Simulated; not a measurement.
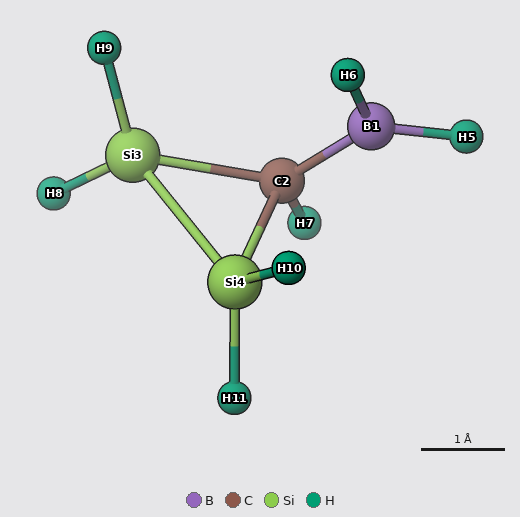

Fig. 1: The starting structure (ball-and-stick view, seen at a tilt; atoms are numbered from 1 in the order of the input). Bond lengths as drawn: B–C 1.51 Å, B–H 1.20 Å, C–H 1.09 Å, C–Si 1.88 to 1.97 Å, H–Si 1.48 Å and Si–Si 2.24 Å.

**Molecular dynamics of CH7BSi2 (part 1 of 2)**

System: CH7BSi2.
Method: RKS revPBE-d3bjatm/6-31G*.

The geometry comes from this level: PBE0-D4/def2-TZVP. Figures and captions count atoms from 1; the log counts them from 0 in places.

## The input
```yaml
crystal:
  periodic: [false, false, false]
  atoms:
    - {symbol: B, position_ang: [-0.775000, 1.351717, -0.300851]}
    - {symbol: C, position_ang: [-0.791349, -0.131631, -0.022764]}
    - {symbol: Si, position_ang: [0.304553, -0.867577, 1.313640]}
    - {symbol: Si, position_ang: [0.999938, -0.471364, -0.774572]}
    - {symbol: H, position_ang: [-1.530964, 1.840855, -1.091450]}
    - {symbol: H, position_ang: [0.036877, 2.057002, 0.237705]}
    - {symbol: H, position_ang: [-1.568373, -0.742906, -0.478387]}
    - {symbol: H, position_ang: [0.002228, -2.266937, 1.688091]}
    - {symbol: H, position_ang: [0.648342, 0.002871, 2.458031]}
    - {symbol: H, position_ang: [1.765716, 0.715526, -1.214670]}
    - {symbol: H, position_ang: [0.973135, -1.544559, -1.794175]}
basis:
  gaussian: {orbitals: "6-31G*"}
hamiltonian: {xc: {name: revPBE}, dispersion: d3bjatm}
md: {timestep: 1 fs, n_steps: 20, ensemble: nvt_langevin, temperature: 700, initial_velocities: maxwell_boltzmann, friction: 0.01, seed: 749}
```

Command:
```bash
dft run in.yaml --threads 2 --pin off --events-out ev --progress --plain --max-ram 4352MiB
```

## What the program printed
```
Functional definition: revPBE
  name "revPBE"
  cite "Zhang & Yang, Phys. Rev. Lett. 80, 890 (1998) doi:10.1103/PhysRevLett.80.890"
  cite "Perdew, Burke & Ernzerhof, Phys. Rev. Lett. 77, 3865 (1996) doi:10.1103/PhysRevLett.77.3865"
  parameter kappa = 1.245
  parameter beta = 0.06672455060314922
  exchange = pbe_x(kappa = kappa, mu = beta*pi^2/3)
  correlation = pbe_c(beta = beta)
1028 factors; their error is unknown
mean field evaluation 1: about -17569.3207 eV, gradient 5.2e1 eV
mean field evaluation 2: about -17547.4161 eV, gradient 9.3e1 eV
mean field evaluation 4: about -17576.3470 eV, gradient 4.0e0 eV
mean field evaluation 8: about -17576.4146 eV, gradient 1.7e-1 eV
mean field evaluation 16: about -17576.3162 eV, gradient 1.3e-4 eV
mean field -17576.31618754 eV, -645.9177062372 hartree, gradient 6.2e-5 eV, S^2 0.000000; 0 other end points of the search recorded, 0 dependent functions left out
the calculation of the forces begins
reference -17576.31623527 eV, -645.9177079910 hartree; 23, 23 occupied and 59, 59 virtual orbitals, 1028 factors
md step     0: t =     0.00 fs  T =   636.4 K  F+E_penalty+E_count = -17576.95830303 eV  E_kin = 0.904820 eV  (27 SCF iters)
these checks for a lower state are left out or cut short: starts, cluster_reference, orbital_swaps, neighbouring_geometries, increment
1028 factors; their error is unknown
mean field -17576.27892144 eV, -645.9163367330 hartree, gradient 8.5e-6 eV, S^2 0.000000; 0 other end points of the search recorded, 0 dependent functions left out
[... from here on the field's lines of each further geometry are left out, up to the last ...]
md step     1: t =     1.00 fs  T =   619.6 K  F+E_penalty+E_count = -17576.91833128 eV  E_kin = 0.880984 eV  (30 SCF iters, 3 dispersion substeps)
md step     2: t =     2.00 fs  T =   591.5 K  F+E_penalty+E_count = -17576.84177335 eV  E_kin = 0.841016 eV  (31 SCF iters, 3 dispersion substeps)
md step     3: t =     3.00 fs  T =   551.0 K  F+E_penalty+E_count = -17576.79096745 eV  E_kin = 0.783404 eV  (30 SCF iters, 3 dispersion substeps)
md step     4: t =     4.00 fs  T =   586.9 K  F+E_penalty+E_count = -17576.75974484 eV  E_kin = 0.834441 eV  (30 SCF iters, 3 dispersion substeps)
md step     5: t =     5.00 fs  T =   573.5 K  F+E_penalty+E_count = -17576.69587543 eV  E_kin = 0.815443 eV  (30 SCF iters, 3 dispersion substeps)
md step     6: t =     6.00 fs  T =   505.3 K  F+E_penalty+E_count = -17576.58713930 eV  E_kin = 0.718423 eV  (31 SCF iters, 3 dispersion substeps)
md step     7: t =     7.00 fs  T =   431.3 K  F+E_penalty+E_count = -17576.46669196 eV  E_kin = 0.613279 eV  (31 SCF iters, 3 dispersion substeps)
md step     8: t =     8.00 fs  T =   316.2 K  F+E_penalty+E_count = -17576.37367899 eV  E_kin = 0.449655 eV  (31 SCF iters, 3 dispersion substeps)
md step     9: t =     9.00 fs  T =   285.7 K  F+E_penalty+E_count = -17576.33144797 eV  E_kin = 0.406237 eV  (30 SCF iters, 3 dispersion substeps)
md step    10: t =    10.00 fs  T =   296.8 K  F+E_penalty+E_count = -17576.34231058 eV  E_kin = 0.421984 eV  (31 SCF iters, 3 dispersion substeps)
md step    11: t =    11.00 fs  T =   361.7 K  F+E_penalty+E_count = -17576.39434871 eV  E_kin = 0.514246 eV  (30 SCF iters, 3 dispersion substeps)
md step    12: t =    12.00 fs  T =   368.8 K  F+E_penalty+E_count = -17576.45410092 eV  E_kin = 0.524373 eV  (30 SCF iters, 3 dispersion substeps)
md step    13: t =    13.00 fs  T =   383.0 K  F+E_penalty+E_count = -17576.49289423 eV  E_kin = 0.544602 eV  (30 SCF iters, 3 dispersion substeps)
md step    14: t =    14.00 fs  T =   393.2 K  F+E_penalty+E_count = -17576.50720422 eV  E_kin = 0.559089 eV  (31 SCF iters, 3 dispersion substeps)
md step    15: t =    15.00 fs  T =   376.2 K  F+E_penalty+E_count = -17576.49565816 eV  E_kin = 0.534876 eV  (31 SCF iters, 3 dispersion substeps)
md step    16: t =    16.00 fs  T =   319.0 K  F+E_penalty+E_count = -17576.49049135 eV  E_kin = 0.453534 eV  (30 SCF iters, 3 dispersion substeps)
md step    17: t =    17.00 fs  T =   343.4 K  F+E_penalty+E_count = -17576.52895689 eV  E_kin = 0.488219 eV  (28 SCF iters, 3 dispersion substeps)
md step    18: t =    18.00 fs  T =   387.2 K  F+E_penalty+E_count = -17576.58958804 eV  E_kin = 0.550602 eV  (31 SCF iters, 3 dispersion substeps)
md step    19: t =    19.00 fs  T =   405.3 K  F+E_penalty+E_count = -17576.62460273 eV  E_kin = 0.576257 eV  (31 SCF iters, 3 dispersion substeps)
the calculation of the forces begins
reference -17576.00507027 eV, -645.9062728884 hartree; 23, 23 occupied and 59, 59 virtual orbitals, 1028 factors
1028 factors; their error is unknown
mean field evaluation 192: about -17576.0050 eV, gradient 1.9e-2 eV
mean field -17576.00502228 eV, -645.9062711247 hartree, gradient 2.5e-5 eV, S^2 0.000000; 1 other end points of the search recorded, 0 dependent functions left out
the calculation of the forces begins
reference -17576.00507027 eV, -645.9062728884 hartree; 23, 23 occupied and 59, 59 virtual orbitals, 1028 factors
md step    20: t =    20.00 fs  T =   431.2 K  F+E_penalty+E_count = -17576.61440375 eV  E_kin = 0.613066 eV  (29 SCF iters, 3 dispersion substeps)
```

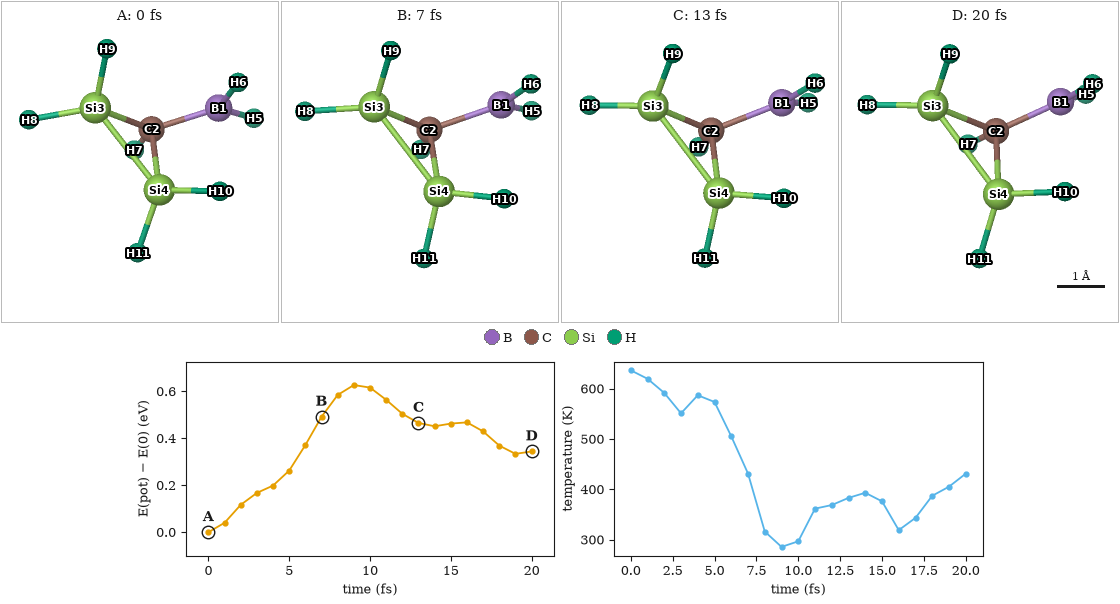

Fig. 2: Frames of the molecular dynamics (ball-and-stick, seen at a tilt) above the curves, on which the letters mark them. The trajectory kept here has 21 frames over 20 fs. The temperature starts at 636 K, ranges from 286 to 636 K and averages 370 K over the second half. The potential energy ends 0.344 eV above its first value. After an unweighted best fit of the last frame on the first, the root-mean-square displacement is 0.25 Å, and H5 has moved furthest (0.46 Å).

```
Total energy: -17576.61445174 eV, -645.9286672444 hartree
Atom 0 at    -0.997168     1.360909    -0.294460 Å, force    -0.194108     0.901033     0.042406 eV/Å
Atom 1 at    -0.744657    -0.131689    -0.108814 Å, force    -0.058082    -1.114378     0.556609 eV/Å
Atom 2 at     0.313689    -0.891462     1.359265 Å, force     0.430979     0.727277    -1.361106 eV/Å
Atom 3 at     1.079712    -0.549875    -0.864571 Å, force    -0.669013     0.296772     0.665993 eV/Å
Atom 4 at    -2.071816     1.777009    -0.711568 Å, force     0.236951    -0.216872     0.000744 eV/Å
Atom 5 at    -0.161124     2.259198    -0.062516 Å, force    -0.308016    -0.789908    -0.021544 eV/Å
Atom 6 at    -1.557457    -0.901638    -0.282235 Å, force     0.531411     0.827045    -0.309776 eV/Å
Atom 7 at    -0.250419    -2.169596     1.926555 Å, force     0.214031     0.145929    -0.203412 eV/Å
Atom 8 at     0.889735     0.070661     2.340670 Å, force    -0.095934    -0.044237     0.190894 eV/Å
Atom 9 at     1.679376     0.789589    -1.359154 Å, force    -0.104443    -0.841152     0.358596 eV/Å
Atom 10 at     1.045092    -1.621961    -1.919876 Å, force     0.016223     0.108493     0.080595 eV/Å
Dipole moment:     0.072528    -0.330864     0.100907 e Å
```

## Trajectory as extended XYZ (Å, eV, eV/Å), 21 frames, from step=0 to step=20
```
11
Properties=species:S:1:pos:R:3:forces:R:3 step=0 time_fs=0.0 energy=-17576.95830 temperature=636.4
B    -0.7750    1.3517   -0.3009    0.0237   0.3097  -0.0251
C    -0.7913   -0.1316   -0.0228   -0.3042  -0.1075   0.0545
Si    0.3046   -0.8676    1.3136    0.1154  -0.1247   0.3395
Si    0.9999   -0.4714   -0.7746    0.2816   0.0081  -0.1484
H    -1.5310    1.8409   -1.0915   -0.1525   0.0886  -0.1694
H     0.0369    2.0570    0.2377    0.1402   0.1581   0.1000
H    -1.5684   -0.7429   -0.4784   -0.2806  -0.2120  -0.1456
H     0.0022   -2.2669    1.6881   -0.0400  -0.2761   0.0646
H     0.6483    0.0029    2.4580    0.0772   0.1599   0.1997
H     1.7657    0.7155   -1.2147    0.1510   0.1961  -0.0786
H     0.9731   -1.5446   -1.7942   -0.0118  -0.2003  -0.1913
11
Properties=species:S:1:pos:R:3:forces:R:3 step=1 time_fs=1.0 energy=-17576.91833 temperature=619.6
B    -0.7880    1.3630   -0.2983   -0.6365  -0.9413  -0.3480
C    -0.7865   -0.1416   -0.0164   -0.3674   0.5665  -0.2029
Si    0.3063   -0.8675    1.3160    0.0707  -0.4751   0.3811
Si    1.0045   -0.4727   -0.7781    0.1831  -0.1441  -0.2869
H    -1.5679    1.8346   -1.0672   -0.2623   0.1084  -0.2664
H     0.0005    2.0523    0.1884    0.9758   0.8844   0.6531
H    -1.5803   -0.7240   -0.4806   -0.2423  -0.2966  -0.0741
H    -0.0271   -2.2737    1.7137    0.0819   0.0340  -0.0293
H     0.6655    0.0070    2.4516    0.0705   0.1710   0.2210
H     1.7520    0.7125   -1.2555    0.1484   0.2300  -0.0070
H     0.9776   -1.5342   -1.8225   -0.0219  -0.1371  -0.0407
11
Properties=species:S:1:pos:R:3:forces:R:3 step=2 time_fs=2.0 energy=-17576.84177 temperature=591.5
B    -0.8016    1.3728   -0.2958   -1.0301  -1.8348  -0.5111
C    -0.7813   -0.1520   -0.0102   -0.5906   1.0773  -0.5468
Si    0.3077   -0.8681    1.3187    0.0363  -0.7975   0.4479
Si    1.0090   -0.4751   -0.7820    0.1431  -0.2327  -0.4662
H    -1.6039    1.8294   -1.0463   -0.3238   0.0992  -0.3035
H    -0.0214    2.0601    0.1476    1.5009   1.3395   0.9611
H    -1.5931   -0.7073   -0.4907   -0.0597  -0.2787   0.1012
H    -0.0573   -2.2814    1.7408    0.2117   0.3350  -0.1254
H     0.6879    0.0128    2.4441    0.0474   0.1587   0.2172
H     1.7401    0.7108   -1.2986    0.1074   0.1985   0.0953
H     0.9861   -1.5255   -1.8527   -0.0426  -0.0644   0.1303
11
Properties=species:S:1:pos:R:3:forces:R:3 step=3 time_fs=3.0 energy=-17576.79097 temperature=551.0
B    -0.8165    1.3821   -0.2939   -0.8386  -2.1311  -0.3555
C    -0.7772   -0.1624   -0.0044   -0.7976   1.5362  -0.8707
Si    0.3082   -0.8694    1.3216    0.0314  -1.0255   0.5265
Si    1.0134   -0.4781   -0.7864    0.1348  -0.2557  -0.6492
H    -1.6407    1.8233   -1.0290   -0.3379   0.0877  -0.2972
H    -0.0251    2.0830    0.1190    1.3926   1.2459   0.8871
H    -1.6047   -0.6908   -0.5024    0.1094  -0.2738   0.2727
H    -0.0836   -2.2893    1.7665    0.3299   0.5876  -0.2077
H     0.7134    0.0222    2.4348    0.0053   0.1104   0.1817
H     1.7299    0.7116   -1.3409    0.0380   0.1085   0.2165
H     0.9958   -1.5209   -1.8802   -0.0672   0.0096   0.2956
11
Properties=species:S:1:pos:R:3:forces:R:3 step=4 time_fs=4.0 energy=-17576.75974 temperature=586.9
B    -0.8321    1.3900   -0.2929   -0.3296  -1.8886  -0.1045
C    -0.7749   -0.1727    0.0002   -0.9320   1.9508  -1.1429
Si    0.3081   -0.8706    1.3244    0.0724  -1.0906   0.6356
Si    1.0178   -0.4817   -0.7914    0.1216  -0.2218  -0.7746
H    -1.6839    1.8192   -1.0158   -0.2066   0.0193  -0.1762
H    -0.0164    2.1207    0.0973    0.8008   0.7121   0.5828
H    -1.6140   -0.6779   -0.5129    0.2310  -0.2842   0.4127
H    -0.1078   -2.2936    1.7866    0.4278   0.7567  -0.2559
H     0.7395    0.0385    2.4264   -0.0686  -0.0098   0.0772
H     1.7174    0.7142   -1.3796   -0.0223   0.0147   0.3331
H     1.0068   -1.5158   -1.9039   -0.0945   0.0413   0.4128
11
Properties=species:S:1:pos:R:3:forces:R:3 step=5 time_fs=5.0 energy=-17576.69588 temperature=573.5
B    -0.8465    1.3960   -0.2924    0.1303  -1.3559   0.0258
C    -0.7737   -0.1825    0.0037   -1.0069   2.3072  -1.3618
Si    0.3080   -0.8711    1.3274    0.1461  -1.0369   0.7546
Si    1.0227   -0.4854   -0.7969    0.0859  -0.1939  -0.8655
H    -1.7323    1.8169   -1.0083    0.0940  -0.1149   0.0641
H    -0.0026    2.1706    0.0775    0.0639   0.0099   0.2559
H    -1.6221   -0.6675   -0.5221    0.3297  -0.2968   0.5326
H    -0.1325   -2.2930    1.8026    0.5122   0.8588  -0.2767
H     0.7684    0.0586    2.4208   -0.1734  -0.1829  -0.0811
H     1.7040    0.7167   -1.4134   -0.0604  -0.0522   0.4339
H     1.0175   -1.5085   -1.9289   -0.1214   0.0579   0.5183
11
Properties=species:S:1:pos:R:3:forces:R:3 step=6 time_fs=6.0 energy=-17576.58714 temperature=505.3
B    -0.8602    1.4000   -0.2916    0.5343  -0.8319   0.1237
C    -0.7738   -0.1913    0.0053   -1.0379   2.5682  -1.5101
Si    0.3082   -0.8717    1.3309    0.2100  -0.9173   0.7932
Si    1.0280   -0.4890   -0.8029    0.0085  -0.1921  -0.8771
H    -1.7756    1.8144   -0.9992    0.3396  -0.2116   0.2384
H     0.0104    2.2244    0.0624   -0.5809  -0.6603   0.0066
H    -1.6314   -0.6612   -0.5287    0.4364  -0.2929   0.6347
H    -0.1558   -2.2850    1.8217    0.5749   0.8854  -0.2870
H     0.7984    0.0769    2.4135   -0.2728  -0.3251  -0.2063
H     1.6917    0.7171   -1.4400   -0.0692  -0.0738   0.5001
H     1.0273   -1.5018   -1.9493   -0.1429   0.0514   0.5838
```

Time and hardware: the run behind this (11 atoms in its input) took 32 s on 2 threads of Arm Neoverse V2. The host was shared, so the time is rough. The program was a development build.
